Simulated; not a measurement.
## Molecular dynamics, with input and output: C₃HF₅O (part 1 of 2)

C₃HF₅O, computed with RKS BLYP-d3bj/6-31G*.

The geometry comes from this level: PBE0-D4/def2-TZVP. Figures and captions count atoms from 1; the log counts them from 0 in places.

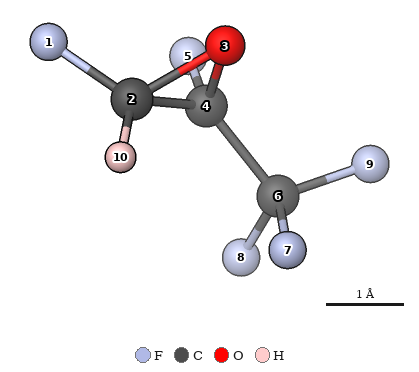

Fig. 1: The structure as given in the input (ball-and-stick view, seen at a tilt; atoms are numbered from 1 in the order of the input).

## Input
```yaml
crystal:
  periodic: [false, false, false]
  atoms:
    - {symbol: F, position_ang: [-1.929353, 1.598898, -0.129656]}
    - {symbol: C, position_ang: [-1.219427, 0.564165, 0.324319]}
    - {symbol: O, position_ang: [-0.147592, 0.889528, 1.166093]}
    - {symbol: C, position_ang: [0.163335, 0.448729, -0.110414]}
    - {symbol: F, position_ang: [0.667844, 1.362270, -0.942670]}
    - {symbol: C, position_ang: [0.927639, -0.860344, -0.211247]}
    - {symbol: F, position_ang: [0.336951, -1.789773, 0.537753]}
    - {symbol: F, position_ang: [0.952388, -1.286067, -1.470086]}
    - {symbol: F, position_ang: [2.178470, -0.711206, 0.209583]}
    - {symbol: H, position_ang: [-1.847056, -0.267199, 0.629323]}
basis:
  gaussian: {orbitals: "6-31G*"}
hamiltonian: {xc: {name: BLYP}, dispersion: d3bj}
md: {timestep: 2 fs, n_steps: 30, ensemble: nvt_nose_hoover, temperature: 700, initial_velocities: maxwell_boltzmann, seed: 245}
```

Command:
```bash
dft run in.yaml --threads 4 --pin off --events-out ev --progress --plain --max-ram 11315MiB
```

## Output
```
Functional definition: BLYP
  name "BLYP"
  cite "Becke, Phys. Rev. A 38, 3098 (1988) doi:10.1103/PhysRevA.38.3098"
  cite "Lee, Yang & Parr, Phys. Rev. B 37, 785 (1988) doi:10.1103/PhysRevB.37.785"
  parameter beta = 0.0042
  parameter a = 0.04918
  parameter b = 0.132
  parameter c = 0.2533
  parameter d = 0.349
  exchange = b88_x(beta = beta)
  correlation = lyp_c(a = a, b = b, c = c, d = d)
1300 factors; their error is unknown
mean field evaluation 1: about -18749.3415 eV, gradient 5.7e1 eV
mean field evaluation 2: about -18737.8758 eV, gradient 1.0e2 eV
mean field evaluation 4: about -18754.1181 eV, gradient 6.0e0 eV
mean field evaluation 8: about -18754.1730 eV, gradient 1.9e-1 eV
mean field evaluation 16: about -18754.0537 eV, gradient 1.1e-3 eV
mean field -18754.05367292 eV, -689.1987605256 hartree, gradient 9.6e-6 eV, S^2 0.000000; 0 other end points of the search recorded, 0 dependent functions left out
the calculation of the forces begins
reference -18754.05386302 eV, -689.1987675116 hartree; 36, 36 occupied and 101, 101 virtual orbitals, 1300 factors
md step     0: t =     0.00 fs  T =   700.0 K  F+E_penalty+E_count = -18754.43888331 eV  E_kin = 0.723856 eV  conserved = -18753.71502731 eV  (31 SCF iters)
these checks for a lower state are left out or cut short: starts, cluster_reference, orbital_swaps, neighbouring_geometries, increment
1300 factors; their error is unknown
mean field -18754.08974279 eV, -689.2000860690 hartree, gradient 1.8e-5 eV, S^2 0.000000; 0 other end points of the search recorded, 0 dependent functions left out
the calculation of the forces begins
reference -18754.08993371 eV, -689.2000930852 hartree; 36, 36 occupied and 101, 101 virtual orbitals, 1300 factors
md step     1: t =     2.00 fs  T =   738.4 K  F+E_penalty+E_count = -18754.47365142 eV  E_kin = 0.763554 eV  conserved = -18753.71009292 eV  (32 SCF iters, 5 dispersion substeps)
[... from here on the SCF iterations and repeated set-up lines of each step are left out, up to the last step ...]
md step     2: t =     4.00 fs  T =   674.6 K  F+E_penalty+E_count = -18754.40264159 eV  E_kin = 0.697620 eV  conserved = -18753.70499189 eV  (32 SCF iters, 5 dispersion substeps)
md step     3: t =     6.00 fs  T =   566.1 K  F+E_penalty+E_count = -18754.29180257 eV  E_kin = 0.585354 eV  conserved = -18753.70641842 eV  (33 SCF iters, 5 dispersion substeps)
md step     4: t =     8.00 fs  T =   432.4 K  F+E_penalty+E_count = -18754.14290351 eV  E_kin = 0.447184 eV  conserved = -18753.69576606 eV  (33 SCF iters, 5 dispersion substeps)
md step     5: t =    10.00 fs  T =   362.8 K  F+E_penalty+E_count = -18754.07728444 eV  E_kin = 0.375147 eV  conserved = -18753.70236791 eV  (32 SCF iters, 5 dispersion substeps)
md step     6: t =    12.00 fs  T =   324.6 K  F+E_penalty+E_count = -18754.03595223 eV  E_kin = 0.335659 eV  conserved = -18753.70081895 eV  (34 SCF iters, 5 dispersion substeps)
md step     7: t =    14.00 fs  T =   312.8 K  F+E_penalty+E_count = -18754.02233700 eV  E_kin = 0.323425 eV  conserved = -18753.69985352 eV  (34 SCF iters, 5 dispersion substeps)
md step     8: t =    16.00 fs  T =   328.3 K  F+E_penalty+E_count = -18754.04483354 eV  E_kin = 0.339500 eV  conserved = -18753.70684274 eV  (32 SCF iters, 5 dispersion substeps)
md step     9: t =    18.00 fs  T =   308.0 K  F+E_penalty+E_count = -18754.01720682 eV  E_kin = 0.318542 eV  conserved = -18753.70087800 eV  (32 SCF iters, 5 dispersion substeps)
md step    10: t =    20.00 fs  T =   296.0 K  F+E_penalty+E_count = -18754.00532205 eV  E_kin = 0.306054 eV  conserved = -18753.70229186 eV  (32 SCF iters, 5 dispersion substeps)
md step    11: t =    22.00 fs  T =   302.0 K  F+E_penalty+E_count = -18754.00928518 eV  E_kin = 0.312332 eV  conserved = -18753.70092585 eV  (32 SCF iters, 5 dispersion substeps)
md step    12: t =    24.00 fs  T =   341.2 K  F+E_penalty+E_count = -18754.04450166 eV  E_kin = 0.352855 eV  conserved = -18753.69679667 eV  (32 SCF iters, 5 dispersion substeps)
md step    13: t =    26.00 fs  T =   450.5 K  F+E_penalty+E_count = -18754.16272308 eV  E_kin = 0.465802 eV  conserved = -18753.70369380 eV  (33 SCF iters, 5 dispersion substeps)
md step    14: t =    28.00 fs  T =   563.6 K  F+E_penalty+E_count = -18754.27731043 eV  E_kin = 0.582763 eV  conserved = -18753.70355395 eV  (32 SCF iters, 5 dispersion substeps)
md step    15: t =    30.00 fs  T =   650.3 K  F+E_penalty+E_count = -18754.36997863 eV  E_kin = 0.672498 eV  conserved = -18753.70927464 eV  (31 SCF iters, 5 dispersion substeps)
md step    16: t =    32.00 fs  T =   651.2 K  F+E_penalty+E_count = -18754.36865507 eV  E_kin = 0.673394 eV  conserved = -18753.71010600 eV  (31 SCF iters, 5 dispersion substeps)
md step    17: t =    34.00 fs  T =   555.9 K  F+E_penalty+E_count = -18754.26051283 eV  E_kin = 0.574811 eV  conserved = -18753.70343504 eV  (33 SCF iters, 5 dispersion substeps)
md step    18: t =    36.00 fs  T =   435.0 K  F+E_penalty+E_count = -18754.13423090 eV  E_kin = 0.449817 eV  conserved = -18753.70461646 eV  (32 SCF iters, 5 dispersion substeps)
md step    19: t =    38.00 fs  T =   309.7 K  F+E_penalty+E_count = -18753.99368540 eV  E_kin = 0.320283 eV  conserved = -18753.69558750 eV  (53 SCF iters, 5 dispersion substeps)
md step    20: t =    40.00 fs  T =   270.1 K  F+E_penalty+E_count = -18753.95442329 eV  E_kin = 0.279294 eV  conserved = -18753.69900083 eV  (32 SCF iters, 5 dispersion substeps)
md step    21: t =    42.00 fs  T =   300.2 K  F+E_penalty+E_count = -18753.98657399 eV  E_kin = 0.310477 eV  conserved = -18753.70178555 eV  (32 SCF iters, 5 dispersion substeps)
md step    22: t =    44.00 fs  T =   358.0 K  F+E_penalty+E_count = -18754.04168256 eV  E_kin = 0.370173 eV  conserved = -18753.69946749 eV  (32 SCF iters, 5 dispersion substeps)
md step    23: t =    46.00 fs  T =   449.9 K  F+E_penalty+E_count = -18754.14087494 eV  E_kin = 0.465261 eV  conserved = -18753.70653953 eV  (32 SCF iters, 5 dispersion substeps)
md step    24: t =    48.00 fs  T =   508.8 K  F+E_penalty+E_count = -18754.19385215 eV  E_kin = 0.526132 eV  conserved = -18753.70233620 eV  (31 SCF iters, 5 dispersion substeps)
md step    25: t =    50.00 fs  T =   552.9 K  F+E_penalty+E_count = -18754.23762687 eV  E_kin = 0.571744 eV  conserved = -18753.70473878 eV  (32 SCF iters, 5 dispersion substeps)
md step    26: t =    52.00 fs  T =   571.7 K  F+E_penalty+E_count = -18754.25239486 eV  E_kin = 0.591229 eV  conserved = -18753.70464829 eV  (32 SCF iters, 5 dispersion substeps)
md step    27: t =    54.00 fs  T =   563.5 K  F+E_penalty+E_count = -18754.23434459 eV  E_kin = 0.582657 eV  conserved = -18753.69996510 eV  (32 SCF iters, 5 dispersion substeps)
md step    28: t =    56.00 fs  T =   567.5 K  F+E_penalty+E_count = -18754.23871271 eV  E_kin = 0.586838 eV  conserved = -18753.70505921 eV  (32 SCF iters, 5 dispersion substeps)
md step    29: t =    58.00 fs  T =   545.9 K  F+E_penalty+E_count = -18754.20698202 eV  E_kin = 0.564492 eV  conserved = -18753.70063439 eV  (32 SCF iters, 5 dispersion substeps)
these checks for a lower state are left out or cut short: starts, cluster_reference, orbital_swaps, neighbouring_geometries, increment
1300 factors; their error is unknown
mean field evaluation 256: about -18753.8080 eV, gradient 3.8e-3 eV
mean field -18753.80796848 eV, -689.1897310542 hartree, gradient 2.0e-5 eV, S^2 0.000000; 0 other end points of the search recorded, 0 dependent functions left out
the calculation of the forces begins
reference -18753.80815871 eV, -689.1897380448 hartree; 36, 36 occupied and 101, 101 virtual orbitals, 1300 factors
1300 factors; their error is unknown
mean field -18753.80796848 eV, -689.1897310542 hartree, gradient 2.0e-5 eV, S^2 0.000000; 1 other end points of the search recorded, 0 dependent functions left out
the calculation of the forces begins
reference -18753.80815871 eV, -689.1897380448 hartree; 36, 36 occupied and 101, 101 virtual orbitals, 1300 factors
md step    30: t =    60.00 fs  T =   523.2 K  F+E_penalty+E_count = -18754.18284617 eV  E_kin = 0.540988 eV  conserved = -18753.70490213 eV  (52 SCF iters, 5 dispersion substeps)
```

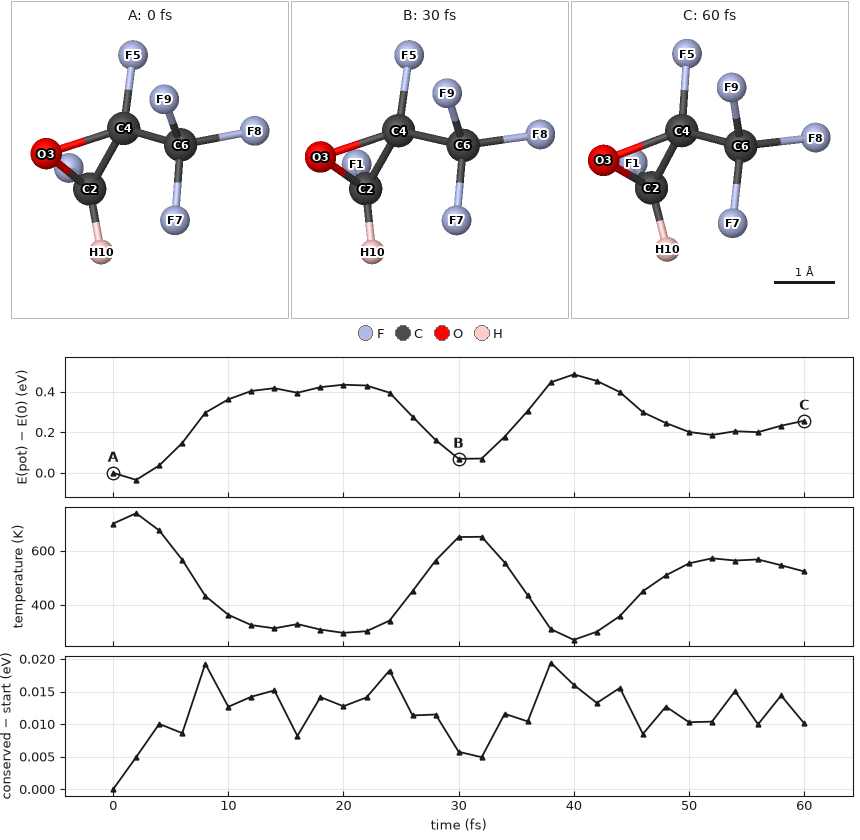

Fig. 2: Frames of the molecular dynamics (ball-and-stick, seen at a tilt) above the curves, on which the letters mark them. The trajectory kept here has 31 frames over 60 fs. The temperature starts at 700 K, ranges from 270 to 738 K and averages 488 K over the second half. The potential energy ends 0.256 eV above its first value. The conserved quantity stays within 0.019 eV. After an unweighted best fit of the last frame on the first, the root-mean-square displacement is 0.16 Å, and F7 has moved furthest (0.27 Å).

```
Total energy: -18754.18303639 eV, -689.2035145456 hartree
Atom 0 at    -1.923980     1.659021    -0.265453 Å, force    -0.216584     0.769128    -0.323807 eV/Å
Atom 1 at    -1.275071     0.603534     0.240638 Å, force     0.616198    -0.840004    -0.005607 eV/Å
Atom 2 at    -0.275491     0.851795     1.233095 Å, force     0.184668     0.082067     0.382329 eV/Å
Atom 3 at     0.163038     0.425282    -0.043680 Å, force     0.160797     0.433287    -0.036155 eV/Å
Atom 4 at     0.711919     1.426091    -0.828550 Å, force     0.204810    -0.598722     0.229005 eV/Å
Atom 5 at     0.950366    -0.903095    -0.173107 Å, force     0.514647    -0.068749    -0.430413 eV/Å
Atom 6 at     0.450587    -1.914046     0.690322 Å, force     0.965467     1.739513    -1.606621 eV/Å
Atom 7 at     0.751347    -1.264842    -1.531335 Å, force     0.727487    -0.159634     1.999151 eV/Å
Atom 8 at     2.350200    -0.686005     0.081159 Å, force    -2.672969    -0.747996    -0.502180 eV/Å
Atom 9 at    -1.942599    -0.217430     0.421212 Å, force    -0.484520    -0.608889     0.294298 eV/Å
Dipole moment:    -0.281314    -0.210170    -0.003811 e Å
```

## Trajectory as extended XYZ (Å, eV, eV/Å), 21 of the 31 frames kept, from step=0 to step=30
```
10
Properties=species:S:1:pos:R:3:forces:R:3 step=0 time_fs=0.0 energy=-18754.43888 temperature=700.0
F    -1.9294    1.5989   -0.1297   -0.8083   1.0002  -0.5121
C    -1.2194    0.5642    0.3243   -0.5552  -0.8142  -0.1182
O    -0.1476    0.8895    1.1661    0.5901   0.5435   1.9162
C     0.1633    0.4487   -0.1104    0.2113  -0.9548  -0.4012
F     0.6678    1.3623   -0.9427    0.5274   1.0011  -0.9698
C     0.9276   -0.8603   -0.2112   -0.4618   0.7742   0.0827
F     0.3370   -1.7898    0.5378   -0.7485  -1.0510   0.9028
F     0.9524   -1.2861   -1.4701    0.0001  -0.4424  -1.5102
F     2.1785   -0.7112    0.2096    1.4626   0.2346   0.4980
H    -1.8471   -0.2672    0.6293   -0.2177  -0.2913   0.1118
10
Properties=species:S:1:pos:R:3:forces:R:3 step=2 time_fs=4.0 energy=-18754.40264 temperature=674.6
F    -1.9232    1.6090   -0.1539   -0.0715  -0.4424  -0.0984
C    -1.1977    0.5363    0.3386   -2.0847   0.3044   0.7409
O    -0.1721    0.9224    1.2150    0.8543  -0.5387  -0.2976
C     0.1650    0.4239   -0.1395   -0.1785   0.2748   1.3322
F     0.6767    1.3698   -0.9231    0.3136   0.5194  -0.9131
C     0.9220   -0.8688   -0.1953    0.1581   0.0224  -1.6208
F     0.3357   -1.7974    0.5560   -0.4075  -0.7724   0.4931
F     0.9472   -1.3089   -1.5275   -0.0476   0.1771   0.8857
F     2.1809   -0.6875    0.2049    0.9112  -0.0634   0.2588
H    -1.8772   -0.2664    0.7507    0.5527   0.5189  -0.7808
10
Properties=species:S:1:pos:R:3:forces:R:3 step=3 time_fs=6.0 energy=-18754.29180 temperature=566.1
F    -1.9206    1.6134   -0.1665    0.1257  -0.9184   0.0751
C    -1.1965    0.5223    0.3489   -1.2454   1.8377   0.4332
O    -0.1812    0.9375    1.2396    0.7723  -1.0040  -1.0502
C     0.1653    0.4117   -0.1487   -0.4472   0.9236   1.7041
F     0.6822    1.3755   -0.9162    0.1068   0.1386  -0.7274
C     0.9193   -0.8722   -0.1941    0.5103  -0.3542  -1.7965
F     0.3336   -1.8038    0.5670   -0.1605  -0.4760   0.1545
F     0.9445   -1.3200   -1.5546   -0.0573   0.3689   1.6469
F     2.1853   -0.6757    0.2036    0.4917  -0.2396   0.0761
H    -1.8618   -0.2360    0.7716   -0.0964  -0.2765  -0.5157
10
Properties=species:S:1:pos:R:3:forces:R:3 step=4 time_fs=8.0 energy=-18754.14290 temperature=432.4
F    -1.9178    1.6160   -0.1789    0.2145  -1.2008   0.2324
C    -1.1992    0.5142    0.3606   -0.1598   3.1285  -0.0943
O    -0.1886    0.9502    1.2617    0.6270  -1.3575  -1.5506
C     0.1642    0.4025   -0.1524   -0.6155   1.4063   1.8129
F     0.6879    1.3815   -0.9108   -0.1108  -0.2349  -0.4957
C     0.9182   -0.8768   -0.1987    0.7123  -0.5967  -1.6389
F     0.3312   -1.8112    0.5782    0.1108  -0.1473  -0.2336
F     0.9416   -1.3304   -1.5783   -0.0494   0.4989   2.1810
F     2.1906   -0.6643    0.2023    0.0848  -0.4204  -0.1247
H    -1.8501   -0.2163    0.7728   -0.8140  -1.0761  -0.0885
10
Properties=species:S:1:pos:R:3:forces:R:3 step=6 time_fs=12.0 energy=-18754.03595 temperature=324.6
F    -1.9109    1.6135   -0.2021    0.1649  -1.1768   0.4750
C    -1.2069    0.5270    0.3834   -0.8829   1.5664   0.1551
O    -0.1991    0.9653    1.2939    0.3419  -1.6264  -1.9120
C     0.1563    0.3983   -0.1428   -0.3105   1.5215   1.4436
F     0.6983    1.3914   -0.9024   -0.4322  -0.7073  -0.0596
C     0.9230   -0.8919   -0.2225    0.4418  -0.3926  -0.7463
F     0.3277   -1.8262    0.5984    0.6247   0.3831  -0.9933
F     0.9357   -1.3480   -1.6118    0.0219   0.6190   2.7602
F     2.2011   -0.6446    0.1987   -0.4973  -0.7576  -0.5186
H    -1.9011   -0.2772    0.7564    0.5277   0.5707  -0.6042
```

The run behind this (10 atoms in its input) took 27 s (wall time) on 4 threads of Intel Xeon 6975P-C. The host was shared, and the program was a development build.
